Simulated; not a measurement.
# Polarisability and absorbance of two-dimensional CuO2

Aim: how much light one layer of CuO2 absorbs, and at which energies.

Program: an electronic-structure code. Level of theory: DFT, PBE, plane-wave PAW, default files, scalar-relativistic, independent-particle optical response without local fields. Results are calculated unless marked as measured.

## (1) Starting point

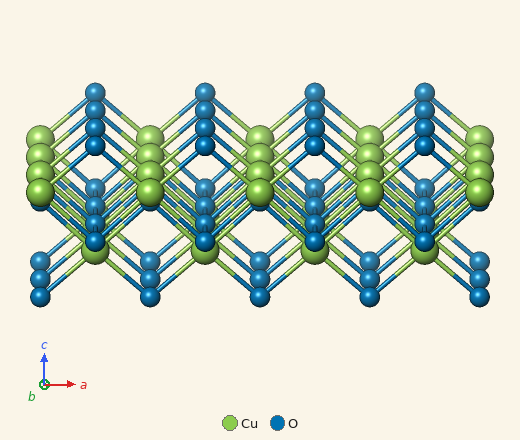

The starting structure, seen nearly edge on (copper green, oxygen blue). 4×3×1 cells are drawn. Some periodic images of atoms are drawn too.

The cell holds 6 atoms: 2 Cu and 4 O. Its edges and angles: a = 2.825 Å, b = 4.343 Å, c = 32.075 Å, α = 90.0°, β = 90.0°, γ = 90.0°. It derives from CuO2. One layer cut from layered CuO2. Vacuum lies along c. The height across the vacuum is the one that the program set for its solve, not the one typed.

## (2) Relaxation

Spectra hang on bond lengths, so the cell is first brought to its minimum.

This step: DFT, PBE, plane-wave PAW, default files, scalar-relativistic, relaxation.

File input.yaml:

```yaml
crystal:
  lattice:
    - [2.82523, 0.0, 0.0]
    - [0.0, 4.343424, 0.0]
    - [0.0, 0.0, 20.13762492]
  atoms:
    - { symbol: Cu, position: [0.0, 0.0, 0.54282269] }
    - { symbol: Cu, position: [0.5, 0.5, 0.45717731] }
    - { symbol: O, position: [0.0, 0.5, 0.5201675] }
    - { symbol: O, position: [0.0, 0.5, 0.39726631] }
    - { symbol: O, position: [0.5, 0.0, 0.4798325] }
    - { symbol: O, position: [0.5, 0.0, 0.60273369] }
  periodic: [true, true, false]
kpoints:
  mp_grid: { grid: [9, 6, 1] }
scf:
  occupations: { method: fermi_dirac, width: 0.05 }
hamiltonian:
  xc: pbe
  pseudopotentials: { kind: paw }
output:
  forces: true
  stress: true
relax:
  f_tol: 0.02
  max_steps: 50
  cell: {}
```

Run with:

```bash
$ dft run input.yaml --threads 4 --pin off --max-ram 8192MiB --backend cpu --events-out ev --progress --plain --runs-dir out
```

Numbers of over 12 decimals in the logs are rounded to 6 here.

Log:

```text
Warning: crystal.periodic: the lattice vector that does not repeat stood 0.000° off the slab's normal, 20.138 Å along it as the deck builds it. The run solves the slab on a vector along the normal, 32.075 Å long, with every atom where it was (on the deck's vector they left 16.00 Å outside them, and the widest stretch free of ions among them is 1.21 Å). A fractional position that the run reports is one of the run's ce [...]
crystal.periodic: the lattice vector that does not repeat stood 0.000° off the slab's normal, 20.138 Å along it as the deck builds it. The run solves the slab on a vector along the normal, 32.075 Å long, with every atom where it was (on the deck's vector they left 16.00 Å outside them, and the widest stretch free of ions among them is 1.21 Å). A fractional position that the run reports is one of the run's cell, which [...]
Engine: dft, aarch64-unknown-linux-gnu
Pseudopotentials: kind: paw
Pseudopotential: Cu, paw, valence charge 19, recommended cutoff 420 eV (normal), Cu.paw
Pseudopotential: O, paw, valence charge 6, recommended cutoff 420 eV (normal), O.paw
Functional definition: PBE
  parameter kappa = 0.804
  parameter beta = 0.066725
  exchange = pbe_x(kappa = kappa, mu = beta*pi^2/3)
  correlation = pbe_c(beta = beta)
Crystal: 6 atoms, lattice volume = 393.601 Å³
Basis set: ecut = 420 eV, 7705 PW (Γ), exchange–correlation on 40×60×432 points (8 copies of the dense FFT grid, shifted against one another)
Bands: 38, of which v1, the nominal top of the filled ones, is band 31 counted from 1 (30 counted from 0)
Symmetry: 8 space group operations
Space group: Pmmn (ITA 59), of the structure as read, at distance tolerance 7.3e-5 Å
k-points: 20 of 54
Non-local potential: Cu, projectors of the file, l = 0: 3, l = 1: 2, l = 2: 3, l = 3: 1
Non-local potential: O, projectors of the file, l = 0: 2, l = 1: 2, l = 2: 1
PAW form: soft (Blöchl's): semilocal exchange-correlation on the pseudo side does not see the compensation charge
PAW one-centre angular grid: Cu, 590 points (default); XC on 64 Gauss nodes
PAW one-centre angular grid: O, 110 points (default); XC on 64 Gauss nodes
Initial density: superposition of atomic densities (neutral atoms: chi_scale 0, normalization atom), corrected by the library's trained network
Initial wavefunctions: pseudopotential atomic-orbital guess
Functional: x = pbe(κ = 0.804, μ = 0.219515), c = pbe(β = 0.066725)
SCF iter   1: F=—  HF=-15510.151702 eV  |F-HF|=—  |Δ(HF+E_count)|=         —  Δρ=4.90e-3  dr2=1.32e-1  ethr=1.77e-3  ⟨swp⟩=12.2  Hψ=4591  notcnv=0
preconditioner: auto → LDOS  [metal: Δε(μ)=0.010 eV  Ē_g=11.447 eV  σ=0.050 eV  W_gap=0.05  n_scr=50 (ndim 8)  ℏωp=12.7 eV  f_vac=0.813  D(μ)=7.05/eV (n_scr^D=40)  β→1.0]
SCF iter   2: F=—  HF=-15510.136308 eV  |F-HF|=—  |Δ(HF+E_count)|=   1.54e-2  Δρ=3.00e-3  dr2=1.72e-2  ethr=2.13e-4  ⟨swp⟩=5.5  Hψ=1517  notcnv=0  defer=6
SCF iter   3: F=—  HF=-15510.144443 eV  |F-HF|=—  |Δ(HF+E_count)|=   8.13e-3  Δρ=1.99e-3  dr2=2.48e-2  ethr=2.77e-5  ⟨swp⟩=3.5  Hψ=1409  notcnv=0  defer=6
SCF iter   4: F=—  HF=-15510.144405 eV  |F-HF|=—  |Δ(HF+E_count)|=   3.84e-5  Δρ=1.32e-3  dr2=1.10e-2  ethr=2.77e-5  ⟨swp⟩=1.8  Hψ=794  notcnv=0  defer=6
SCF iter   5: F=—  HF=-15510.144483 eV  |F-HF|=—  |Δ(HF+E_count)|=   7.83e-5  Δρ=4.02e-4  dr2=9.42e-4  ethr=1.78e-5  ⟨swp⟩=2.4  Hψ=882  notcnv=0  defer=6
SCF iter   6: F=—  HF=-15510.144655 eV  |F-HF|=—  |Δ(HF+E_count)|=   1.72e-4  Δρ=9.91e-5  dr2=3.19e-5  ethr=1.52e-6  ⟨swp⟩=2.2  Hψ=1188  notcnv=0  defer=6
SCF iter   7: F=—  HF=-15510.144519 eV  |F-HF|=—  |Δ(HF+E_count)|=   1.35e-4  Δρ=6.66e-5  dr2=1.55e-5  ethr=5.14e-8  ⟨swp⟩=2.8  Hψ=1466  notcnv=0  defer=6
SCF iter   8: F=—  HF=-15510.144534 eV  |F-HF|=—  |Δ(HF+E_count)|=   1.49e-5  Δρ=3.14e-5  dr2=2.67e-6  ethr=2.50e-8  ⟨swp⟩=1.6  Hψ=885  notcnv=0  defer=6
SCF iter   9: F=—  HF=-15510.144537 eV  |F-HF|=—  |Δ(HF+E_count)|=   3.05e-6  Δρ=2.29e-5  dr2=1.31e-6  ethr=4.30e-9  ⟨swp⟩=2.7  Hψ=1400  notcnv=0  defer=6
SCF iter  10: F=-15510.144539 eV  HF=-15510.144538 eV  |F-HF|=3.10e-7  |Δ(HF+E_count)|=   1.18e-6  Δρ=4.50e-6  dr2=4.56e-8  ethr=1.61e-10  ⟨swp⟩=5.2  Hψ=3911  notcnv=0
SCF 1 converged in 10 iterations: F = -15510.144539 eV  dr2 = 4.56e-8
  greatest PAW one-centre occupation: 1.000 electrons in one spin orbital (limit 2), on the Cu atom at site 1 (counted from 0), in its partial waves of l = 0
relax step   1: F+E_penalty+E_count = -15510.14453869 eV  Δ(F+E_penalty+E_count) = +0.000e0 eV  max|allowed force component| = 7.100e-1 eV/Å  Δτ_max = 0.0000 Å  P = -2.460 N/m  Ω = 393.601 Å³  fix = [c, alpha, beta]  reactions: c +0.000 N/m  (10 SCF iters, dr2 threshold 1.00e-7 eV, accepted)
Crystal: 6 atoms, lattice volume = 390.716 Å³
Basis set: ecut = 420 eV, 7689 PW (Γ), exchange–correlation on 40×60×432 points (8 copies of the dense FFT grid, shifted against one another)
Initial density: handed on by an earlier stage of this run
Initial wavefunctions: those handed on with the density
iter 1 solved again at ethr=1.29e-4 eV; its pass at ethr=3.10e-3 eV (dr2=8.00e-2 eV) is discarded
SCF iter   1: F=—  HF=-15510.183333 eV  |F-HF|=—  |Δ(HF+E_count)|=         —  Δρ=4.60e-3  dr2=7.91e-2  ethr=1.29e-4  ⟨swp⟩=1.9  Hψ=3047  notcnv=0
preconditioner: auto → LDOS  [metal: Δε(μ)=0.013 eV  Ē_g=11.547 eV  σ=0.050 eV  W_gap=0.06  n_scr=50 (ndim 8)  ℏωp=12.7 eV  f_vac=0.814  D(μ)=6.24/eV (n_scr^D=34)  β→1.0]
SCF iter   2: F=—  HF=-15510.169854 eV  |F-HF|=—  |Δ(HF+E_count)|=   1.35e-2  Δρ=2.04e-3  dr2=6.84e-3  ethr=1.28e-4  ⟨swp⟩=4.5  Hψ=1152  notcnv=0
SCF iter   3: F=—  HF=-15510.176142 eV  |F-HF|=—  |Δ(HF+E_count)|=   6.29e-3  Δρ=1.98e-3  dr2=1.85e-2  ethr=1.10e-5  ⟨swp⟩=3.6  Hψ=1587  notcnv=0  defer=2
SCF iter   4: F=—  HF=-15510.175645 eV  |F-HF|=—  |Δ(HF+E_count)|=   4.97e-4  Δρ=5.32e-4  dr2=7.39e-4  ethr=1.10e-5  ⟨swp⟩=2.0  Hψ=871  notcnv=0  defer=6
SCF iter   5: F=—  HF=-15510.176388 eV  |F-HF|=—  |Δ(HF+E_count)|=   7.43e-4  Δρ=1.18e-4  dr2=2.08e-5  ethr=1.19e-6  ⟨swp⟩=2.3  Hψ=1351  notcnv=0  defer=6
SCF iter   6: F=—  HF=-15510.176338 eV  |F-HF|=—  |Δ(HF+E_count)|=   5.00e-5  Δρ=1.92e-4  dr2=1.05e-4  ethr=3.35e-8  ⟨swp⟩=2.9  Hψ=1841  notcnv=0  defer=6
SCF iter   7: F=—  HF=-15510.176320 eV  |F-HF|=—  |Δ(HF+E_count)|=   1.76e-5  Δρ=5.28e-5  dr2=8.82e-6  ethr=3.35e-8  ⟨swp⟩=2.8  Hψ=1407  notcnv=0  defer=6
SCF iter   8: F=—  HF=-15510.176328 eV  |F-HF|=—  |Δ(HF+E_count)|=   8.19e-6  Δρ=3.20e-5  dr2=2.96e-6  ethr=1.42e-8  ⟨swp⟩=1.8  Hψ=952  notcnv=0  defer=6
[...]
SCF iter   5: F=—  HF=-15510.195457 eV  |F-HF|=—  |Δ(HF+E_count)|=   8.26e-4  Δρ=1.35e-4  dr2=3.04e-5  ethr=1.76e-6  ⟨swp⟩=2.4  Hψ=1324  notcnv=0  defer=6
SCF iter   6: F=—  HF=-15510.195437 eV  |F-HF|=—  |Δ(HF+E_count)|=   1.96e-5  Δρ=2.06e-4  dr2=1.24e-4  ethr=4.90e-8  ⟨swp⟩=3.0  Hψ=1876  notcnv=0  defer=6
SCF iter   7: F=—  HF=-15510.195423 eV  |F-HF|=—  |Δ(HF+E_count)|=   1.45e-5  Δρ=5.01e-5  dr2=7.94e-6  ethr=4.90e-8  ⟨swp⟩=2.4  Hψ=1261  notcnv=0  defer=8
SCF iter   8: F=—  HF=-15510.195430 eV  |F-HF|=—  |Δ(HF+E_count)|=   7.42e-6  Δρ=3.10e-5  dr2=2.83e-6  ethr=1.28e-8  ⟨swp⟩=2.6  Hψ=1259  notcnv=0  defer=8
SCF iter   9: F=-15510.195432 eV  HF=-15510.195432 eV  |F-HF|=6.04e-7  |Δ(HF+E_count)|=   1.80e-6  Δρ=1.06e-5  dr2=5.90e-7  ethr=9.68e-10  ⟨swp⟩=4.7  Hψ=3880  notcnv=0
SCF 3 converged in 9 iterations: F = -15510.195432 eV  dr2 = 5.90e-7
relax step   3: F+E_penalty+E_count = -15510.19543244 eV  Δ(F+E_penalty+E_count) = -1.910e-2 eV  max|allowed force component| = 4.790e-2 eV/Å  Δτ_max = 0.0233 Å  P = +0.038 N/m  Ω = 385.974 Å³  energy of the carried Pulay correction = +6.557e-3 eV  fix = [c, alpha, beta]  reactions: c +0.000 N/m  (9 SCF iters, dr2 threshold 6.00e-7 eV, accepted)
[...]
relax step   4: F+E_penalty+E_count = -15510.19559891 eV  Δ(F+E_penalty+E_count) = -1.665e-4 eV  max|allowed force component| = 4.826e-3 eV/Å  Δτ_max = 0.0041 Å  P = -0.036 N/m  Ω = 385.991 Å³  energy of the carried Pulay correction = +6.542e-3 eV  fix = [c, alpha, beta]  reactions: c +0.000 N/m  (8 SCF iters, dr2 threshold 1.43e-7 eV, accepted)
[...]
relax step   5: F+E_penalty+E_count = -15510.19585160 eV  Δ(F+E_penalty+E_count) = -2.527e-4 eV  max|allowed force component| = 3.367e-4 eV/Å  Δτ_max = 0.0019 Å  P = -0.000 N/m  Ω = 385.733 Å³  energy of the carried Pulay correction = +6.766e-3 eV  fix = [c, alpha, beta]  reactions: c +0.000 N/m  (9 SCF iters, dr2 threshold 5.70e-9 eV, accepted)
[...]
relax step   6: F+E_penalty+E_count = -15510.18988484 eV  Δ(F+E_penalty+E_count) = +5.967e-3 eV  max|allowed force component| = 3.608e-4 eV/Å  Δτ_max = 0.0000 Å  P = -0.104 N/m  Ω = 385.733 Å³  fix = [c, alpha, beta]  reactions: c +0.000 N/m  stress off target by 1.22e-1 N/m on what of the cell is left free  SCF on the basis re-selected at this cell (its energy is not comparable with the rows above)  (10 SCF iters)
[...]
relax step   7: F+E_penalty+E_count = -15510.19043763 eV  Δ(F+E_penalty+E_count) = -5.528e-4 eV  max|allowed force component| = 5.885e-3 eV/Å  Δτ_max = 0.0009 Å  P = -0.060 N/m  Ω = 385.175 Å³  energy of the carried Pulay correction = +4.953e-4 eV  fix = [c, alpha, beta]  reactions: c +0.000 N/m  (7 SCF iters, dr2 threshold 1.88e-8 eV, accepted)
[...]
relax step   8: F+E_penalty+E_count = -15510.19067127 eV  Δ(F+E_penalty+E_count) = -2.336e-4 eV  max|allowed force component| = 2.457e-3 eV/Å  Δτ_max = 0.0007 Å  P = +0.002 N/m  Ω = 384.920 Å³  energy of the carried Pulay correction = +7.092e-4 eV  fix = [c, alpha, beta]  reactions: c +0.000 N/m  (8 SCF iters, dr2 threshold 1.15e-8 eV, accepted)
iter 1 solved again at ethr=1.18e-6 eV; its pass at ethr=3.10e-3 eV (dr2=7.34e-4 eV) is discarded
SCF iter   1: F=—  HF=-15510.190035 eV  |F-HF|=—  |Δ(HF+E_count)|=         —  Δρ=1.04e-5  dr2=6.53e-8  ethr=1.18e-6  ⟨swp⟩=5.2  Hψ=7520  notcnv=0
eigensolver tolerance schedule: the retry pair's looser diagonalisation over-reported the residual by 11250.23 of it (diagonalisation noise at an unbounded share of the residual, at the tolerance the schedule requests for it); recorded, not acted on — ethr = c·dr2/N_el stays at c = 1.0e-1
SCF iter   2: F=—  HF=-15510.189894 eV  |F-HF|=—  |Δ(HF+E_count)|=   1.40e-4  Δρ=5.24e-6  dr2=5.01e-8  ethr=1.05e-10  ⟨swp⟩=5.3  Hψ=2811  notcnv=0
SCF iter   3: F=—  HF=-15510.189894 eV  |F-HF|=—  |Δ(HF+E_count)|=   2.58e-8  Δρ=1.88e-6  dr2=8.62e-9  ethr=8.09e-11  ⟨swp⟩=2.5  Hψ=1466  notcnv=0
SCF iter   4: F=—  HF=-15510.189894 eV  |F-HF|=—  |Δ(HF+E_count)|=   3.64e-8  Δρ=4.33e-7  dr2=2.52e-10  ethr=1.39e-11  ⟨swp⟩=3.1  Hψ=1552  notcnv=0
SCF iter   5: F=—  HF=-15510.189894 eV  |F-HF|=—  |Δ(HF+E_count)|=   3.36e-8  Δρ=2.44e-7  dr2=2.32e-10  ethr=1.00e-12  ⟨swp⟩=2.5  Hψ=1403  notcnv=0
SCF iter   6: F=—  HF=-15510.189894 eV  |F-HF|=—  |Δ(HF+E_count)|=   1.55e-9  Δρ=2.19e-7  dr2=1.51e-10  ethr=1.00e-12  ⟨swp⟩=1.4  Hψ=805  notcnv=0
SCF iter   7: F=—  HF=-15510.189894 eV  |F-HF|=—  |Δ(HF+E_count)|=  3.53e-10  Δρ=1.72e-7  dr2=9.57e-11  ethr=1.00e-12  ⟨swp⟩=1.5  Hψ=855  notcnv=0
SCF iter   8: F=-15510.189894 eV  HF=-15510.189894 eV  |F-HF|=5.80e-10  |Δ(HF+E_count)|=  8.19e-11  Δρ=6.44e-8  dr2=1.40e-11  ethr=1.00e-12  ⟨swp⟩=4.8  Hψ=3505  notcnv=0
SCF 9 converged in 8 iterations: F = -15510.189894 eV  dr2 = 1.40e-11
relax step   9: F+E_penalty+E_count = -15510.18989435 eV  Δ(F+E_penalty+E_count) = +7.769e-4 eV  max|allowed force component| = 2.466e-3 eV/Å  Δτ_max = 0.0000 Å  P = -0.005 N/m  Ω = 384.920 Å³  fix = [c, alpha, beta]  reactions: c +0.000 N/m  stress off target by 8.93e-3 N/m on what of the cell is left free  SCF on the basis re-selected at this cell (its energy is not comparable with the rows above)  (8 SCF iters)
basis re-selected at this cell: Δ(F+E_penalty+E_count) = +7.769e-4 eV, ΔP = -0.006 N/m vs the last step (what re-selecting the basis moved, of the pressure what is left beyond the Pulay correction that the steps carried, after the strain that the cell walked since its last selection, with what the two solves' SCF thresholds leave and, on support functions, any second-order correction that the steps lacked; it is no m [...]
SCF converged after 8 iterations
Free energy (F): -15510.189894 eV
Harris-Foulkes:  -15510.189894 eV  (|F-HF|=5.80e-10)
Internal energy: -15510.139515 eV  (E = F + TS)
E sigma→0 (E₀):  -15510.164705 eV
Entropy (-TS):   -0.050379 eV (-8.397 meV/atom)
Fermi energy:    -8.304361 eV
--- Per-component energies (eV) ---
  E_band       = -2082.925123
  E_kinetic    = 1277.243741
  E_local      = -204473.568868  (includes V_loc(G=0)·N_el)
  E_nonlocal   = 941.089428
  E_hartree    = 100877.650008
  E_xc         = -469.881199
  E_vxc        = -601.763753  (∫ρ·V_xc dr)
  E_paw        = -3921.941040  (= ΣΔE_a)
  E_vpaw       = -981.236127  (= ΣTr[D̂ρ^β])
  E_aug_tail   = 0.009634  (compensation charges beyond the density's cutoff)
  E_ewald      = 90259.258780
  E_smearing   = -0.050379  (= −TS)
  E_closure    = -0.000000  (closes the sum)
  Σ components = -15510.189894   (vs F -15510.189894, Δ=0.00e0)
--- Forces (eV/Å), atoms counted from 1 ---
  atom   1  Cu    -0.00000000     0.00000000     0.00246592
  atom   2  Cu    -0.00000000     0.00000000    -0.00246592
  atom   3  O     -0.00000000     0.00000000     0.00000171
  atom   4  O      0.00000000     0.00000000     0.00079089
  atom   5  O     -0.00000000     0.00000000    -0.00000171
  atom   6  O      0.00000000     0.00000000    -0.00079089
  max |Σ_I F_I| component: 1.71e-24 eV/Å
--- 2D stress c σ (N/m, compression-positive) ---
       -0.000683      -0.000000       0.000000
       -0.000000      -0.008931      -0.000000
        0.000000       0.000000       0.000000
  P = ½ c Tr σ = -0.0048 N/m
--- Relaxed structure (7 steps of the walk, 7 accepted, 2 SCFs on fresh bases) ---
  F+E_penalty+E_count = -15510.18989435 eV   max|allowed force component| = 2.466e-3 eV/Å   (the final SCF, on the basis selected at the relaxed cell)
  cell:  # Å, volume = 384.9203 Å³
    - [2.793035, 0.0, 0.0]
    - [0.0, 4.296595, 0.0]
    - [0.0, 0.0, 32.075250]
  atoms:
    - { symbol: Cu, position: [0, 0, 0.340675] }
    - { symbol: Cu, position: [0.5, 0.500000, 0.287149] }
    - { symbol: O, position: [0, 0.500000, 0.326748] }
    - { symbol: O, position: [0, 0.500000, 0.250538] }
    - { symbol: O, position: [0.5, 0, 0.301077] }
    - { symbol: O, position: [0.5, 0, 0.377286] }
```

It took 48 s on 4 threads of Arm Neoverse V1, shared host; peak memory 0.83 GiB; 2.7 min of CPU time.

With the open boundary the program solves in a cell lengthened to 32.1 Å along the normal; volumes below are of that cell.

Relaxation path:

| step | energy less that of the first step (eV) | largest force component (eV/Å) | volume (Å³) |
| --- | --- | --- | --- |
| 1 | 0.0000 | 0.7100 | 393.60 |
| 2 | -0.0318 | 0.4145 | 390.72 |
| 3 | -0.0509 | 0.0479 | 385.97 |
| 4 | -0.0511 | 0.0048 | 385.99 |
| 5 | -0.0513 | 0.0003 | 385.73 |
| 6* | -0.0453 | 0.0004 | 385.73 |
| 7 | -0.0459 | 0.0059 | 385.17 |
| 8 | -0.0461 | 0.0025 | 384.92 |
| 9* | -0.0454 | 0.0025 | 384.92 |

Relaxation steps marked * repeat the geometry before them on a plane-wave basis chosen anew for their cell, so energy and pressure can jump there.

The run keeps the 8 symmetry operations that it works with, so distortions that break them were not tested.

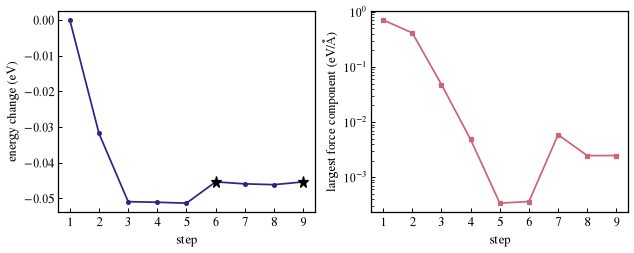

Energy and largest force along the relaxation. Stars mark steps on a basis chosen anew.

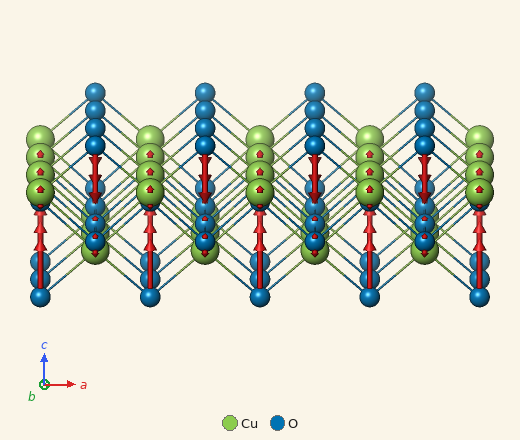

Displacements in the relaxation, exaggerated, measured against the changing cell; the longest in the cell stands for 0.04 Å. 4×3×1 cells are drawn. Some periodic images of atoms are drawn too.

```
cell as run  before  after  change
      a (Å)   2.825  2.793  -1.1 %
      b (Å)   4.343  4.297  -1.1 %
```

The atoms that moved most (Å, along periodic axes as changes of fractional coordinates times the final cell, across vacuum about the mean position):

| atom | dx | dy | dz | length |
| --- | --- | --- | --- | --- |
| O6 | 0.000 | 0.000 | -0.036 | 0.036 |
| O4 | 0.000 | 0.000 | 0.036 | 0.036 |
| O5 | 0.000 | 0.000 | -0.006 | 0.006 |
| O3 | 0.000 | 0.000 | 0.006 | 0.006 |

Final coordinates:

```xyz
6
Lattice="2.7930 0.0000 0.0000 0.0000 4.2966 0.0000 0.0000 0.0000 32.0753" Properties=species:S:1:pos:R:3
Cu    0.0000    0.0000   10.9273
Cu    1.3965    2.1483    9.2104
O     0.0000    2.1483   10.4805
O     0.0000    2.1483    8.0361
O     1.3965    0.0000    9.6571
O     1.3965    0.0000   12.1015
```

The relaxation ends with a largest force component of 0.0025 eV/Å.

(Continued in part 2 of 2.)

[Logs are printed without paths, hosts, clocks, repeated set-up lines and the standing remarks that a program may print on its own settings, such as how far it seeks lower states.]

[Hosts, paths, dates, database ids (printed as entryN), source tags and the programs' standing remarks are cut or masked in the printed files.]
